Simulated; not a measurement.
Run report: Cd2SeS, single-point calculation

The run: single-point calculation of Cd2SeS (4 atoms in the cell). Method and program: DFT PBE, scalar-relativistic, plane waves, PAW, no spin polarisation.

The structure derives from a Materials Project entry. Figures and captions count atoms from 1; the log counts them from 0 in places.

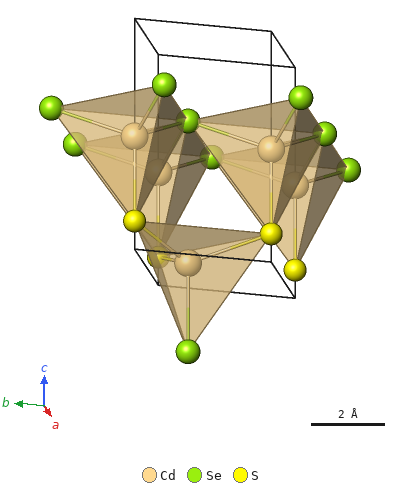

The structure as given in the input (polyhedral view of the cell of the calculation, seen at an oblique angle; polyhedra are completed across the faces of the cell).

### Input
```yaml
crystal:
  lattice:
    - [4.0448024905, 0.0, 0.0]
    - [-2.0224012453, 3.5029017101, 0.0]
    - [0.0, 0.0, 6.6033595049]
  atoms:
    - { symbol: Cd, position: [0.0, 0.0, 0.4891501312] }
    - { symbol: Cd, position: [0.3333333333, 0.6666666667, 0.0104637576] }
    - { symbol: Se, position: [0.3333333333, 0.6666666667, 0.6263678731] }
    - { symbol: S, position: [0.0, 0.0, 0.122017238] }
basis:
  ecutwfc: 420
kpoints:
  mp_grid: { grid: [9, 9, 4] }
hamiltonian:
  xc: pbe
  pseudopotentials: { kind: paw }
scf:
  occupations: { method: gaussian, width: 0.05 }
output:
  forces: true
  stress: true
  eigenvalues: true
  write_density: true
  write_potential: true
  elf: true
  volumetric_format: npy
```

Command:
```bash
dft run input.yaml --threads 1 --pin off --max-ram 2048MiB --backend cpu --events-out ev --progress --plain --runs-dir out
```

### Output
```
Engine: dft, aarch64-unknown-linux-gnu
Pseudopotentials: kind: paw
Pseudopotential: Cd, paw, valence charge 20, recommended cutoff 420 eV (normal), Cd.paw
Pseudopotential: Se, paw, valence charge 16, recommended cutoff 420 eV (normal), Se.paw
Pseudopotential: S, paw, valence charge 6, recommended cutoff 420 eV (normal), S.paw
Functional definition: PBE
  parameter kappa = 0.804
  parameter beta = 0.06672455060314922
  exchange = pbe_x(kappa = kappa, mu = beta*pi^2/3)
  correlation = pbe_c(beta = beta)
Crystal: 4 atoms, lattice volume = 93.560 Å³
Basis set: ecut = 420 eV, 1811 PW (Γ), exchange–correlation on 60×60×90 points (8 copies of the dense FFT grid, shifted against one another)
Bands: 38, of which v1, the nominal top of the filled ones, is band 31 counted from 1 (30 counted from 0)
Symmetry: 6 space group operations
Space group: P3m1 (ITA 156), of the structure as read, at distance tolerance 4.5e-5 Å
k-points: 43 of 324 (time reversal used)
Non-local potential: Cd, projectors of the file, l = 0: 3, l = 1: 2, l = 2: 2, l = 3: 1
Non-local potential: Se, projectors of the file, l = 0: 2, l = 1: 2, l = 2: 3, l = 3: 1
Non-local potential: S, projectors of the file, l = 0: 2, l = 1: 2, l = 2: 2
PAW form: soft (Blöchl's): semilocal exchange-correlation on the pseudo side does not see the compensation charge
PAW one-centre angular grid: Cd, 590 points (default); XC on 64 Gauss nodes
PAW one-centre angular grid: Se, 590 points (default); XC on 64 Gauss nodes
PAW one-centre angular grid: S, 110 points (default); XC on 64 Gauss nodes
Initial density: superposition of atomic densities (neutral atoms: chi_scale 0, normalization atom), corrected by the library's trained network
Initial wavefunctions: pseudopotential atomic-orbital guess
Functional: x = pbe(κ = 0.804, μ = 0.2195149727645171), c = pbe(β = 0.06672455060314922)
SCF iter   1: F=—  HF=-22881.991462 eV  |F-HF|=—  |Δ(HF+E_count)|=         —  Δρ=7.54e-4  dr2=6.50e-4  ethr=1.77e-3  ⟨swp⟩=6.7  Hψ=6363  notcnv=0  defer=4
preconditioner: auto → Resta (q_TF=auto, 2.547 Å⁻¹)  ε∞=4.4  [insulator: Δε(μ)=1.055 eV  Ē_g=12.480 eV  σ=0.050 eV  W_gap=1.00  n_scr=22 (ndim 8)  ℏωp=23.0 eV  f_vac=0.128  D(μ)=0.00/eV (n_scr^D=0)  ε∞_Penn≈4.4]
SCF iter   2: F=—  HF=-22881.993005 eV  |F-HF|=—  |Δ(HF+E_count)|=   1.54e-3  Δρ=3.45e-4  dr2=1.55e-4  ethr=1.05e-6  ⟨swp⟩=2.5  Hψ=3251  notcnv=0  defer=15
SCF iter   3: F=—  HF=-22881.993054 eV  |F-HF|=—  |Δ(HF+E_count)|=   4.85e-5  Δρ=1.40e-4  dr2=2.20e-5  ethr=2.50e-7  ⟨swp⟩=2.2  Hψ=2331  notcnv=0  defer=15
SCF iter   4: F=—  HF=-22881.993043 eV  |F-HF|=—  |Δ(HF+E_count)|=   1.05e-5  Δρ=5.58e-5  dr2=3.07e-6  ethr=3.54e-8  ⟨swp⟩=2.0  Hψ=2538  notcnv=0  defer=15
SCF iter   5: F=—  HF=-22881.993046 eV  |F-HF|=—  |Δ(HF+E_count)|=   2.94e-6  Δρ=2.29e-5  dr2=6.14e-7  ethr=4.95e-9  ⟨swp⟩=2.0  Hψ=2538  notcnv=0  defer=15
SCF iter   6: F=-22881.993047 eV  HF=-22881.993047 eV  |F-HF|=2.16e-8  |Δ(HF+E_count)|=   5.56e-7  Δρ=6.52e-6  dr2=4.03e-8  ethr=1.61e-10  ⟨swp⟩=9.9  Hψ=11114  notcnv=0
SCF 1 converged in 6 iterations: F = -22881.993047 eV  dr2 = 4.03e-8
  greatest PAW one-centre occupation: 1.000 electrons in one spin orbital (limit 2), on the Cd atom at site 0 (counted from 0), in its partial waves of l = 0
SCF converged after 6 iterations
Free energy (F): -22881.993047 eV
Harris-Foulkes:  -22881.993047 eV  (|F-HF|=2.16e-8)
Internal energy: -22881.993047 eV  (E = F + TS)
E sigma→0 (E₀):  -22881.993047 eV
Fermi energy:    9.752296 eV
--- Per-component energies (eV) ---
  E_band       = -1302.096606
  E_kinetic    = 1242.873402
  E_local      = -10121.200355  (includes V_loc(G=0)·N_el)
  E_nonlocal   = -500.923915
  E_hartree    = 4787.417203
  E_xc         = -558.578452
  E_vxc        = -634.017806  (∫ρ·V_xc dr)
  E_paw        = -10677.066718  (= ΣΔE_a)
  E_vpaw       = -863.664682  (= ΣTr[D̂ρ^β])
  E_aug_tail   = -0.000554  (compensation charges beyond the density's cutoff)
  E_ewald      = -7054.513657
  E_smearing   = -0.000000  (= −TS)
  E_closure    = 0.000000  (closes the sum)
  Σ components = -22881.993047   (vs F -22881.993047, Δ=0.00e0)
--- Forces (eV/Å), atoms counted from 1 ---
  atom   1  Cd    -0.00000000     0.00000000    -0.09717929
  atom   2  Cd     0.00000000     0.00000000     0.04881006
  atom   3  Se     0.00000000    -0.00000000     0.19272585
  atom   4  S      0.00000000     0.00000000    -0.14436474
  max |Σ_I F_I| component: 8.12e-6 eV/Å
--- Stress (GPa, compression-positive) ---
       12.662965       0.000000       0.000000
       -0.000000      12.662965      -0.000000
        0.000000      -0.000000      12.784608
  P = ⅓ Tr σ = 12.7035 GPa (127.035 kbar)
--- Band table (eV; the first three rows and the last of 43) ---
  k-point 0: bands = ["-92.7034", "-92.6305", "-53.7873", "-53.7743", "-53.7743", "-53.7100", "-53.7100", "-53.6981", "-37.6299", "-37.6250", "-37.6250", "-37.6156", "-37.6156", "-4.1774", "-3.6468", "0.7589", "0.7589", "0.7764", "0.9242", "0.9242", "1.2958", "1.2958", "1.4232", "1.4232", "1.8105", "3.9230", "8.0663", "8.0663", "9.0051", "9.2206", "9.2206", "10.2823", "11.7900", "15.2287", "15.2287", "15.5357", "16.4990", "16.4990"]
  k-point 1: bands = ["-92.7034", "-92.6305", "-53.7873", "-53.7743", "-53.7743", "-53.7100", "-53.7100", "-53.6981", "-37.6299", "-37.6250", "-37.6250", "-37.6156", "-37.6156", "-4.0990", "-3.7222", "0.7639", "0.7639", "0.8204", "0.9103", "0.9103", "1.3129", "1.3129", "1.4138", "1.4138", "1.4428", "4.6944", "7.8595", "8.1629", "8.1629", "9.1018", "9.1018", "11.2288", "11.9119", "15.0662", "15.3028", "15.3028", "16.1796", "16.1796"]
  k-point 2: bands = ["-92.7034", "-92.6305", "-53.7873", "-53.7743", "-53.7743", "-53.7100", "-53.7100", "-53.6982", "-37.6299", "-37.6250", "-37.6250", "-37.6156", "-37.6156", "-3.9170", "-3.9013", "0.7703", "0.7703", "0.8953", "0.8953", "0.9815", "1.0477", "1.3350", "1.3350", "1.3992", "1.3992", "6.1016", "6.3290", "8.2916", "8.2916", "8.9509", "8.9509", "11.7753", "12.1351", "14.9661", "15.5087", "15.5087", "15.5525", "15.7646"]
  k-point 42: bands = ["-92.7034", "-92.6305", "-53.7873", "-53.7749", "-53.7748", "-53.7105", "-53.7104", "-53.6981", "-37.6298", "-37.6251", "-37.6250", "-37.6156", "-37.6155", "-3.5412", "-3.4960", "0.9894", "0.9937", "1.0030", "1.0645", "1.2892", "1.2969", "1.3069", "1.3497", "2.0026", "2.0345", "4.2981", "4.4929", "5.9052", "6.2936", "7.5318", "7.8548", "13.3233", "13.3659", "14.7589", "15.2452", "15.3036", "16.3131", "18.0947"]
```

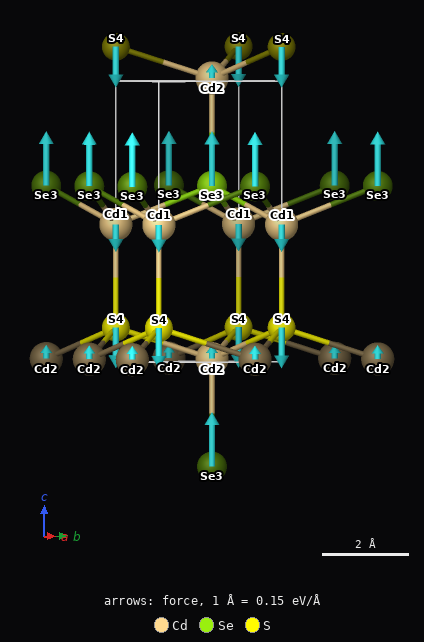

Forces on the atoms as teal arrows (ball-and-stick view of the cell of the calculation, seen at an oblique angle; neighbours outside the cell are drawn fainter; atoms are numbered from 1 in the order of the input). The largest act on Se3 (0.19 eV/Å); S4 (0.14 eV/Å); Cd1 (0.10 eV/Å). The geometry is not a stationary point of this energy.

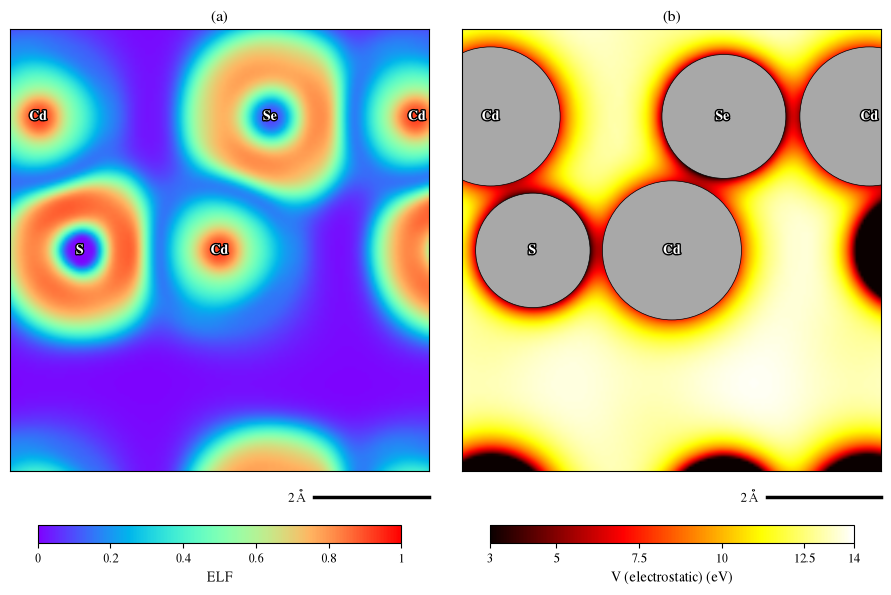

(a) electron localisation function; (b) electrostatic potential energy of an electron on the (110) plane of the conventional cell. Grey discs, where drawn, cover atomic cores. Atoms in the plane: Cd, Se and S. Cd–S (2.42 Å): the ELF is about 0.35 at the midpoint. Cd–Se (2.50 Å): the ELF is about 0.35 at the midpoint. The strong features right at Cd lie inside the PAW spheres (semicore, d or f shells) and say nothing about bonding. Outside the cores the potential energy rises away from the atoms and is highest about 2.4 Å from the nearest atoms; outside the discs it spans about 10 eV, and its zero is arbitrary. In a PAW calculation such maps are meaningful between the atoms, not at the nuclei.

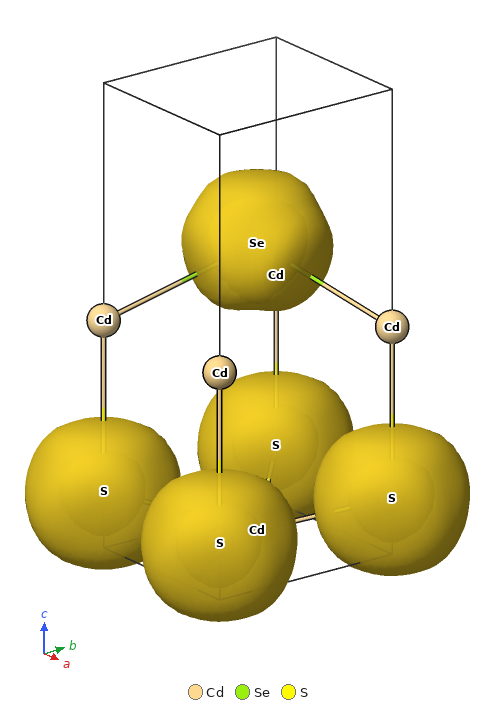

Isosurface of the ELF at 0.75 (yellow), seen slightly off an axis. Core shells and regions of very low density are left out. Sticks mark near contacts. The outline is the cell set on symmetry axes. Values along the shortest contacts: Cd–S (2.42 Å): the ELF is about 0.35 at the midpoint. Cd–Se (2.50 Å): the ELF is about 0.35 at the midpoint.

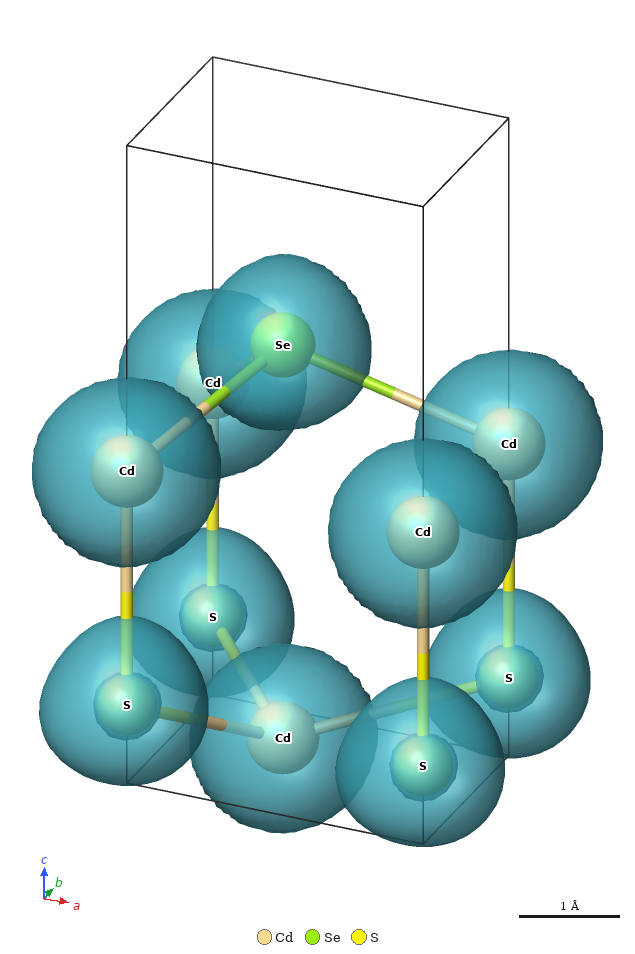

Isosurface of the valence electron density at 0.8 e/Å³ (cyan), seen slightly off an axis. Sticks mark near contacts. The outline is the cell set on symmetry axes. At this value the density breaks into separate islands; it holds about 75 % of the electrons treated as valence (semicore included). It is pinched off along the Cd–S (2.42 Å) and Cd–Se (2.50 Å) contacts. On the grid the lowest density along these lines, outside the cores, is 0.51 e/Å³ (Cd–S, 2.42 Å) and 0.47 e/Å³ (Cd–Se, 2.50 Å).

### Results in brief

| quantity | value |
| --- | --- |
| outcome | converged |
| space group (tolerance 0.01 Å) | P3m1 (156) |
| electrons treated | 62 |
| free energy | −22881.9930 eV |
| Fermi energy | 9.752 eV |
| gap on the k-point mesh | 1.06 eV |
| pressure | 12.70 GPa |
| largest force (length of the vector) | 0.193 eV/Å |
| hardware | 1 thread of Arm Neoverse N1, 98 GiB of memory available, shared host |
| wall time | 29 s |
| peak memory | 0.38 GiB |

### Remarks

The cell is under a pressure of 12.7 GPa at this level, so it is not at its equilibrium volume.
